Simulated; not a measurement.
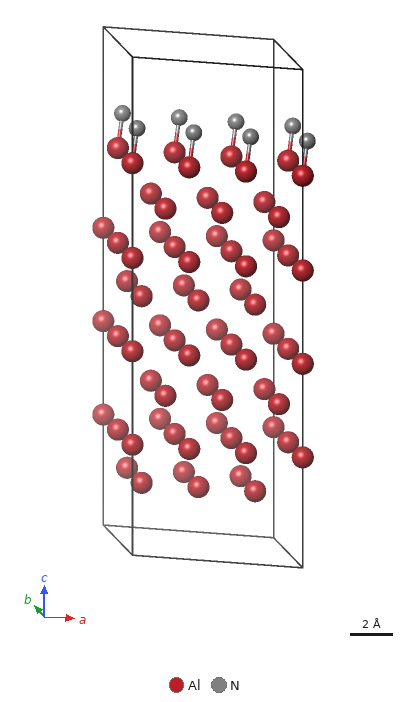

The input geometry (ball-and-stick view of the 3 × 2 repeat of the cell, with the vacuum cut short, seen slightly off an axis). An atom can appear more than once, as a periodic image.

**Geometry relaxation of Al₈N (part 1 of 2)**

System: Al₈N (slab, 9 atoms in the cell).
Method: DFT PBE, scalar-relativistic, plane waves, PAW, PAW set soft_1, no spin polarisation.

The structure derives from a Materials Project entry. The input holds or restrains some coordinates. Forces given for the steps count only the free coordinates.

## The program's output
```
Engine: dft, aarch64-unknown-linux-gnu
Pseudopotentials: kind: paw
Pseudopotential: Al, paw, valence charge 3, recommended cutoff 420 eV (normal), [file]
Pseudopotential: N, paw, valence charge 5, recommended cutoff 420 eV (normal), [file]
Functional definition: PBE
  parameter kappa = 0.804
  parameter beta = 0.06672455060314922
  exchange = pbe_x(kappa = kappa, mu = beta*pi^2/3)
  correlation = pbe_c(beta = beta)
Crystal: 9 atoms, lattice volume = 225.481 Å³
Basis set: ecut = 420 eV, 4451 PW (Γ), exchange–correlation on 40×40×432 points (8 copies of the dense FFT grid, shifted against one another)
Bands: 24, of which v1, the nominal top of the filled ones, is band 15 counted from 1 (14 counted from 0)
Symmetry: 2 space group operations
Space group: Cm (ITA 8), of the structure as read, at distance tolerance 6.1e-5 Å
k-points: 25 of 81 (time reversal used)
Non-local potential: Al, projectors of the file, l = 0: 2, l = 1: 2, l = 2: 1
Non-local potential: N, projectors of the file, l = 0: 2, l = 1: 2, l = 2: 1
PAW form: soft (Blöchl's): semilocal exchange-correlation on the pseudo side does not see the compensation charge
PAW one-centre angular grid: Al, 110 points (default); XC on 64 Gauss nodes
PAW one-centre angular grid: N, 110 points (default); XC on 64 Gauss nodes
Initial density: superposition of atomic densities (neutral atoms: chi_scale 0, normalization atom)
Initial wavefunctions: pseudopotential atomic-orbital guess
Functional: x = pbe(κ = 0.804, μ = 0.2195149727645171), c = pbe(β = 0.06672455060314922)
SCF iter   1: F=—  HF=-4683.731965 eV  |F-HF|=—  |Δ(HF+E_count)|=         —  Δρ=7.37e-2  dr2=1.33e2  ethr=3.10e-3  p=-0.000 e·Å  D=-6.66e-7 V/Å  ΔV_dip=0.00 eV  dr2_dipole=1.49e2  V_vac-E_F(+/−)=7.28/7.28 eV  ⟨swp⟩=9.4  Hψ=4144  notcnv=0  defer=4
efield: sawtooth ramp at fractional position 0.8866 (placed from the atoms, in the widest stretch of the axis that holds none; the zero of the levels goes with the place), width 0.0400; the density the first Hamiltonian is built on has a dipole p = -0.000 e·Å; the dipole correction subtracts the counter field D = -6.66e-7 V/Å, which shifts the + side's vacuum level by +0.00 eV against the − side's; the planar-averaged density in the ramp window peaks in size at 1.3e-6 e/Å³
preconditioner: auto → LDOS  [metal: Δε(μ)=0.046 eV  Ē_g=7.793 eV  σ=0.100 eV  W_gap=0.26  n_scr=18 (ndim 8)  ℏωp=13.3 eV  f_vac=0.308  D(μ)=2.87/eV (n_scr^D=14)  β→1.0]
SCF iter   2: F=—  HF=-4704.701578 eV  |F-HF|=—  |Δ(HF+E_count)|=    2.10e1  Δρ=1.41e-1  dr2=9.49e2  ethr=3.10e-3  p=-0.496 e·Å  D=-3.98e-1 V/Å  ΔV_dip=12.73 eV  dr2_dipole=9.93e2  V_vac-E_F(+/−)=14.54/1.81 eV  ⟨swp⟩=6.8  Hψ=2219  notcnv=0  defer=78  recentre
SCF iter   3: F=—  HF=-4680.646582 eV  |F-HF|=—  |Δ(HF+E_count)|=    2.41e1  Δρ=2.62e-2  dr2=2.37e1  ethr=3.10e-3  p=-0.048 e·Å  D=-3.82e-2 V/Å  ΔV_dip=1.22 eV  dr2_dipole=3.22e1  V_vac-E_F(+/−)=7.54/6.32 eV  ⟨swp⟩=3.8  Hψ=1893  notcnv=0  defer=79
SCF iter   4: F=—  HF=-4680.455556 eV  |F-HF|=—  |Δ(HF+E_count)|=   1.91e-1  Δρ=3.12e-2  dr2=2.72e1  ethr=3.10e-3  p=-0.139 e·Å  D=-1.12e-1 V/Å  ΔV_dip=3.57 eV  dr2_dipole=1.90e1  V_vac-E_F(+/−)=8.38/4.81 eV  ⟨swp⟩=2.5  Hψ=964  notcnv=0  defer=67
SCF iter   5: F=—  HF=-4680.936263 eV  |F-HF|=—  |Δ(HF+E_count)|=   4.81e-1  Δρ=4.77e-2  dr2=6.90e1  ethr=3.10e-3  p=-0.141 e·Å  D=-1.13e-1 V/Å  ΔV_dip=3.61 eV  dr2_dipole=6.29e1  V_vac-E_F(+/−)=7.89/4.28 eV  ⟨swp⟩=2.1  Hψ=1259  notcnv=0  defer=86  recentre
SCF iter   6: F=—  HF=-4680.146873 eV  |F-HF|=—  |Δ(HF+E_count)|=   7.89e-1  Δρ=1.09e-2  dr2=5.65e0  ethr=3.10e-3  p=-0.150 e·Å  D=-1.20e-1 V/Å  ΔV_dip=3.84 eV  dr2_dipole=6.24e0  V_vac-E_F(+/−)=8.14/4.30 eV  ⟨swp⟩=1.8  Hψ=853  notcnv=0  defer=70
SCF iter   7: F=—  HF=-4680.164409 eV  |F-HF|=—  |Δ(HF+E_count)|=   1.75e-2  Δρ=1.36e-2  dr2=7.62e0  ethr=3.10e-3  p=-0.156 e·Å  D=-1.25e-1 V/Å  ΔV_dip=4.01 eV  dr2_dipole=7.45e0  V_vac-E_F(+/−)=8.18/4.17 eV  ⟨swp⟩=1.2  Hψ=675  notcnv=0  defer=68
SCF iter   8: F=—  HF=-4680.109262 eV  |F-HF|=—  |Δ(HF+E_count)|=   5.51e-2  Δρ=1.24e-3  dr2=1.44e-1  ethr=3.10e-3  p=-0.165 e·Å  D=-1.32e-1 V/Å  ΔV_dip=4.23 eV  dr2_dipole=1.55e-1  V_vac-E_F(+/−)=8.29/4.06 eV  ⟨swp⟩=1.0  Hψ=525  notcnv=0  defer=68
SCF iter   9: F=—  HF=-4680.118621 eV  |F-HF|=—  |Δ(HF+E_count)|=   9.36e-3  Δρ=5.87e-3  dr2=1.37e0  ethr=4.96e-4  p=-0.167 e·Å  D=-1.34e-1 V/Å  ΔV_dip=4.28 eV  dr2_dipole=1.30e0  V_vac-E_F(+/−)=8.31/4.03 eV  ⟨swp⟩=1.6  Hψ=801  notcnv=0  defer=72  recentre
SCF iter  10: F=—  HF=-4680.107918 eV  |F-HF|=—  |Δ(HF+E_count)|=   1.07e-2  Δρ=7.75e-4  dr2=1.28e-3  ethr=4.96e-4  p=-0.169 e·Å  D=-1.36e-1 V/Å  ΔV_dip=4.34 eV  dr2_dipole=4.68e-6  V_vac-E_F(+/−)=8.36/4.03 eV  ⟨swp⟩=1.4  Hψ=570  notcnv=0  defer=72
SCF iter  11: F=—  HF=-4680.107344 eV  |F-HF|=—  |Δ(HF+E_count)|=   5.74e-4  Δρ=5.06e-4  dr2=6.00e-4  ethr=4.42e-6  p=-0.170 e·Å  D=-1.36e-1 V/Å  ΔV_dip=4.35 eV  dr2_dipole=3.21e-4  V_vac-E_F(+/−)=8.38/4.03 eV  ⟨swp⟩=2.1  Hψ=906  notcnv=0  defer=72
SCF iter  12: F=—  HF=-4680.107299 eV  |F-HF|=—  |Δ(HF+E_count)|=   4.57e-5  Δρ=1.41e-4  dr2=5.83e-4  ethr=2.07e-6  p=-0.169 e·Å  D=-1.36e-1 V/Å  ΔV_dip=4.35 eV  dr2_dipole=3.47e-4  V_vac-E_F(+/−)=8.38/4.03 eV  ⟨swp⟩=1.6  Hψ=597  notcnv=0  defer=72
SCF iter  13: F=—  HF=-4680.107298 eV  |F-HF|=—  |Δ(HF+E_count)|=   3.86e-7  Δρ=7.06e-5  dr2=1.20e-4  ethr=2.01e-6  p=-0.170 e·Å  D=-1.36e-1 V/Å  ΔV_dip=4.35 eV  dr2_dipole=5.76e-5  V_vac-E_F(+/−)=8.38/4.03 eV  ⟨swp⟩=1.0  Hψ=529  notcnv=0  defer=72
SCF iter  14: F=-4680.107290 eV  HF=-4680.107298 eV  |F-HF|=8.53e-6  |Δ(HF+E_count)|=   7.44e-8  Δρ=1.78e-5  dr2=5.65e-6  ethr=5.39e-8  p=-0.170 e·Å  D=-1.36e-1 V/Å  ΔV_dip=4.35 eV  dr2_dipole=3.06e-6  V_vac-E_F(+/−)=8.38/4.03 eV  ⟨swp⟩=26.4  Hψ=7241  notcnv=0
SCF 1 converged in 14 iterations: F = -4680.107290 eV  dr2 = 5.65e-6
  greatest PAW one-centre occupation: 0.850 electrons in one spin orbital (limit 2), on the N atom at site 8 (counted from 0), in its partial waves of l = 0
relax step   1: F+E_penalty+E_count = -4680.10728976 eV  Δ(F+E_penalty+E_count) = +0.000e0 eV  max|allowed force component| = 8.334e-1 eV/Å  Δτ_max = 0.0000 Å  (14 SCF iters, dr2 threshold 1.56e-5 eV, accepted)
Initial density: handed on by an earlier stage of this run
Initial wavefunctions: those handed on with the density
iter 1 solved again at ethr=8.53e-4 eV; its pass at ethr=3.10e-3 eV (dr2=2.47e-1 eV) is discarded
SCF iter   1: F=—  HF=-4680.123181 eV  |F-HF|=—  |Δ(HF+E_count)|=         —  Δρ=3.28e-3  dr2=2.45e-1  ethr=8.53e-4  p=-0.170 e·Å  D=-1.36e-1 V/Å  ΔV_dip=4.35 eV  dr2_dipole=2.26e-1  V_vac-E_F(+/−)=8.37/4.02 eV  ⟨swp⟩=1.0  Hψ=1800  notcnv=0  defer=35
efield: sawtooth ramp at fractional position 0.8866 (handed on by an earlier solve), width 0.0400; the density the first Hamiltonian is built on has a dipole p = -0.170 e·Å; the dipole correction subtracts the counter field D = -1.36e-1 V/Å, which shifts the + side's vacuum level by +4.35 eV against the − side's; the planar-averaged density in the ramp window peaks in size at 3.2e-6 e/Å³
preconditioner: auto → LDOS  [metal: Δε(μ)=0.017 eV  Ē_g=7.281 eV  σ=0.100 eV  W_gap=0.09  n_scr=18 (ndim 8)  ℏωp=13.3 eV  f_vac=0.316  D(μ)=5.55/eV (n_scr^D=20)  β→1.0]
SCF iter   2: F=—  HF=-4680.119783 eV  |F-HF|=—  |Δ(HF+E_count)|=   3.40e-3  Δρ=8.57e-4  dr2=1.84e-3  ethr=8.46e-4  p=-0.169 e·Å  D=-1.36e-1 V/Å  ΔV_dip=4.34 eV  dr2_dipole=1.09e-3  V_vac-E_F(+/−)=8.37/4.03 eV  ⟨swp⟩=1.1  Hψ=519  notcnv=0  defer=35
SCF iter   3: F=—  HF=-4680.119842 eV  |F-HF|=—  |Δ(HF+E_count)|=   5.97e-5  Δρ=3.23e-4  dr2=1.91e-4  ethr=6.33e-6  p=-0.168 e·Å  D=-1.35e-1 V/Å  ΔV_dip=4.31 eV  dr2_dipole=3.18e-5  V_vac-E_F(+/−)=8.35/4.03 eV  ⟨swp⟩=2.0  Hψ=894  notcnv=0  defer=35
SCF iter   4: F=—  HF=-4680.119815 eV  |F-HF|=—  |Δ(HF+E_count)|=   2.71e-5  Δρ=1.06e-4  dr2=2.20e-5  ethr=1.50e-7  p=-0.168 e·Å  D=-1.35e-1 V/Å  ΔV_dip=4.32 eV  dr2_dipole=1.43e-7  V_vac-E_F(+/−)=8.36/4.03 eV  ⟨swp⟩=20.7  Hψ=6966  notcnv=0
SCF iter   5: F=-4680.119812 eV  HF=-4680.119813 eV  |F-HF|=8.18e-7  |Δ(HF+E_count)|=   2.64e-6  Δρ=2.43e-5  dr2=1.33e-6  ethr=7.58e-8  p=-0.169 e·Å  D=-1.35e-1 V/Å  ΔV_dip=4.33 eV  dr2_dipole=1.46e-7  V_vac-E_F(+/−)=8.36/4.04 eV  ⟨swp⟩=16.5  Hψ=5891  notcnv=0
SCF 2 converged in 5 iterations: F = -4680.119812 eV  dr2 = 1.33e-6
relax step   2: F+E_penalty+E_count = -4680.11981190 eV  Δ(F+E_penalty+E_count) = -1.252e-2 eV  max|allowed force component| = 4.854e-1 eV/Å  Δτ_max = 0.0190 Å  (5 SCF iters, dr2 threshold 4.34e-5 eV, accepted)
iter 1 solved again at ethr=1.31e-3 eV; its pass at ethr=3.10e-3 eV (dr2=3.80e-1 eV) is discarded
SCF iter   1: F=—  HF=-4680.132169 eV  |F-HF|=—  |Δ(HF+E_count)|=         —  Δρ=4.16e-3  dr2=3.76e-1  ethr=1.31e-3  p=-0.169 e·Å  D=-1.35e-1 V/Å  ΔV_dip=4.33 eV  dr2_dipole=3.48e-1  V_vac-E_F(+/−)=8.34/4.01 eV  ⟨swp⟩=1.0  Hψ=1816  notcnv=0  defer=58
efield: sawtooth ramp at fractional position 0.8866 (handed on by an earlier solve), width 0.0400; the density the first Hamiltonian is built on has a dipole p = -0.169 e·Å; the dipole correction subtracts the counter field D = -1.35e-1 V/Å, which shifts the + side's vacuum level by +4.33 eV against the − side's; the planar-averaged density in the ramp window peaks in size at 3.1e-6 e/Å³
preconditioner: auto → LDOS  [metal: Δε(μ)=0.009 eV  Ē_g=7.266 eV  σ=0.100 eV  W_gap=0.05  n_scr=18 (ndim 8)  ℏωp=13.3 eV  f_vac=0.315  D(μ)=5.59/eV (n_scr^D=20)  β→1.0]
SCF iter   2: F=—  HF=-4680.126560 eV  |F-HF|=—  |Δ(HF+E_count)|=   5.61e-3  Δρ=1.06e-3  dr2=7.87e-3  ethr=1.30e-3  p=-0.168 e·Å  D=-1.35e-1 V/Å  ΔV_dip=4.32 eV  dr2_dipole=7.51e-3  V_vac-E_F(+/−)=8.35/4.03 eV  ⟨swp⟩=1.1  Hψ=517  notcnv=0  defer=58
SCF iter   3: F=—  HF=-4680.126662 eV  |F-HF|=—  |Δ(HF+E_count)|=   1.02e-4  Δρ=3.84e-4  dr2=4.61e-4  ethr=2.71e-5  p=-0.167 e·Å  D=-1.34e-1 V/Å  ΔV_dip=4.28 eV  dr2_dipole=1.99e-4  V_vac-E_F(+/−)=8.32/4.04 eV  ⟨swp⟩=2.0  Hψ=786  notcnv=0  defer=63
SCF iter   4: F=-4680.126598 eV  HF=-4680.126607 eV  |F-HF|=9.08e-6  |Δ(HF+E_count)|=   5.54e-5  Δρ=5.63e-5  dr2=1.04e-5  ethr=5.08e-8  p=-0.167 e·Å  D=-1.34e-1 V/Å  ΔV_dip=4.30 eV  dr2_dipole=7.60e-6  V_vac-E_F(+/−)=8.33/4.04 eV  ⟨swp⟩=21.7  Hψ=7453  notcnv=0
SCF 3 converged in 4 iterations: F = -4680.126598 eV  dr2 = 1.04e-5
  Residual-converged pass: ⟨swp⟩=1.0  Hψ=700  notcnv=0  max |occ|·‖R‖ = 7.0e-9 eV (tolerance 1.0e-8 eV)  dr2=1.04e-5  dr2_onsite=1.44e-7  max |Δocc| = 2.7e-10
relax step   3: F+E_penalty+E_count = -4680.12659777 eV  Δ(F+E_penalty+E_count) = -6.786e-3 eV  max|allowed force component| = 2.316e-2 eV/Å  Δτ_max = 0.0273 Å  (4 SCF iters, dr2 threshold 1.47e-5 eV, accepted)
iter 1 solved again at ethr=3.35e-8 eV; its pass at ethr=3.10e-3 eV (dr2=9.72e-6 eV) is discarded
SCF iter   1: F=—  HF=-4680.126604 eV  |F-HF|=—  |Δ(HF+E_count)|=         —  Δρ=5.61e-5  dr2=9.70e-6  ethr=3.35e-8  p=-0.167 e·Å  D=-1.34e-1 V/Å  ΔV_dip=4.30 eV  dr2_dipole=6.72e-6  V_vac-E_F(+/−)=8.33/4.04 eV  ⟨swp⟩=1.0  Hψ=1800  notcnv=0
efield: sawtooth ramp at fractional position 0.8866 (handed on by an earlier solve), width 0.0400; the density the first Hamiltonian is built on has a dipole p = -0.167 e·Å; the dipole correction subtracts the counter field D = -1.34e-1 V/Å, which shifts the + side's vacuum level by +4.30 eV against the − side's; the planar-averaged density in the ramp window peaks in size at 3.3e-6 e/Å³
preconditioner: auto → LDOS  [metal: Δε(μ)=0.020 eV  Ē_g=7.277 eV  σ=0.100 eV  W_gap=0.11  n_scr=18 (ndim 8)  ℏωp=13.3 eV  f_vac=0.315  D(μ)=5.63/eV (n_scr^D=20)  β→1.0]
SCF iter   2: F=—  HF=-4680.126612 eV  |F-HF|=—  |Δ(HF+E_count)|=   8.09e-6  Δρ=2.06e-5  dr2=1.61e-6  ethr=3.35e-8  p=-0.167 e·Å  D=-1.34e-1 V/Å  ΔV_dip=4.30 eV  dr2_dipole=1.08e-6  V_vac-E_F(+/−)=8.34/4.04 eV  ⟨swp⟩=2.2  Hψ=843  notcnv=0
SCF iter   3: F=—  HF=-4680.126612 eV  |F-HF|=—  |Δ(HF+E_count)|=   2.45e-7  Δρ=1.42e-5  dr2=8.32e-7  ethr=5.56e-9  p=-0.167 e·Å  D=-1.34e-1 V/Å  ΔV_dip=4.30 eV  dr2_dipole=8.63e-7  V_vac-E_F(+/−)=8.34/4.04 eV  ⟨swp⟩=2.2  Hψ=863  notcnv=0
iter 4 did not close the SCF: its close was put off until two iterations running show no level that it waits for move by more than its bar (scf_convergence_deferred on its scf_iter line)
SCF iter   4: F=-4680.126613 eV  HF=-4680.126612 eV  |F-HF|=4.09e-8  |Δ(HF+E_count)|=  6.61e-10  Δρ=1.90e-6  dr2=1.46e-8  ethr=3.45e-10  p=-0.167 e·Å  D=-1.34e-1 V/Å  ΔV_dip=4.30 eV  dr2_dipole=1.36e-8  V_vac-E_F(+/−)=8.34/4.04 eV  ⟨swp⟩=12.9  Hψ=5111  notcnv=0
iter 5 did not close the SCF: its close was put off until two iterations running show no level that it waits for move by more than its bar (scf_convergence_deferred on its scf_iter line)
SCF iter   5: F=-4680.126613 eV  HF=-4680.126613 eV  |F-HF|=1.05e-9  |Δ(HF+E_count)|=   6.15e-8  Δρ=4.61e-7  dr2=2.64e-9  ethr=5.05e-11  p=-0.167 e·Å  D=-1.34e-1 V/Å  ΔV_dip=4.30 eV  dr2_dipole=3.97e-10  V_vac-E_F(+/−)=8.34/4.04 eV  ⟨swp⟩=9.5  Hψ=4184  notcnv=0
SCF iter   6: F=-4680.126613 eV  HF=-4680.126613 eV  |F-HF|=3.00e-11  |Δ(HF+E_count)|=   1.34e-9  Δρ=1.15e-7  dr2=2.57e-10  ethr=9.11e-12  p=-0.167 e·Å  D=-1.34e-1 V/Å  ΔV_dip=4.30 eV  dr2_dipole=1.73e-11  V_vac-E_F(+/−)=8.34/4.04 eV  ⟨swp⟩=7.8  Hψ=3545  notcnv=0
SCF 4 converged in 6 iterations: F = -4680.126613 eV  dr2 = 2.57e-10
relax step   4: F+E_penalty+E_count = -4680.12661255 eV  Δ(F+E_penalty+E_count) = -1.478e-5 eV  max|allowed force component| = 2.126e-2 eV/Å  Δτ_max = 0.0000 Å  (6 SCF iters, accepted)
```

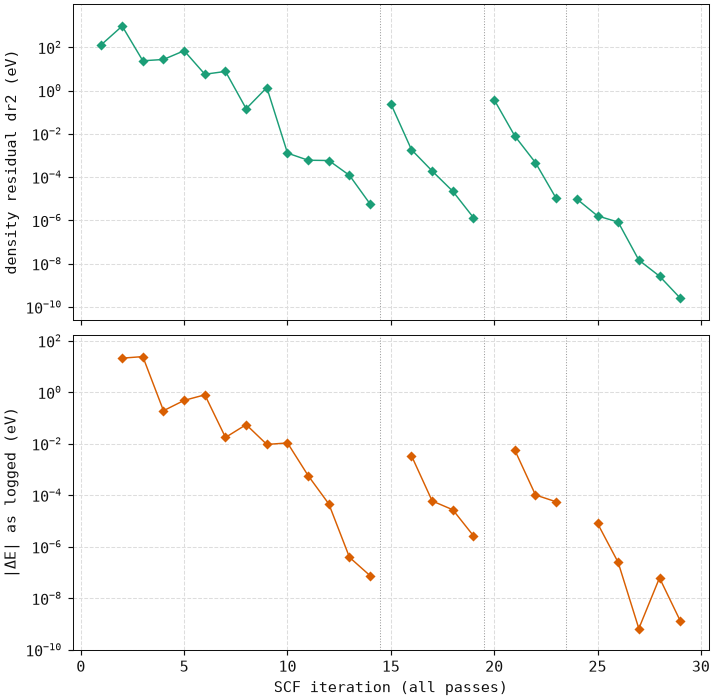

Convergence of the self-consistent field: density residual dr2 and size of the energy change against the SCF iteration. The dotted lines part the SCF passes of the relaxation: geometry steps, rejected trials and re-solves on a re-selected basis. The passes take 14, 5, 4 and 6 iterations.

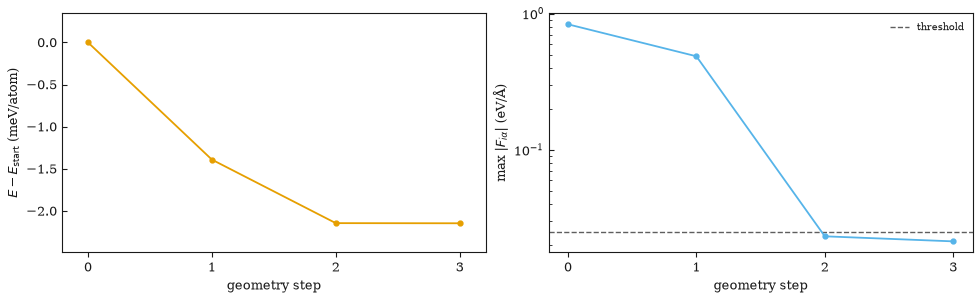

Progress of the restrained relaxation, step by step (the first geometry is step 0 here and step 1 in the log).

Time and hardware: the PBE relaxation behind this (9 atoms in its input) took 79 s of wall time on one thread of Arm Neoverse V1, with a peak memory of 0.43 GiB. Launch command: `dft run input.yaml --threads 1 --pin off --max-ram 3072MiB --backend cpu --events-out ev --progress --plain --runs-dir out`. The host was shared with other jobs. The program was a development build.
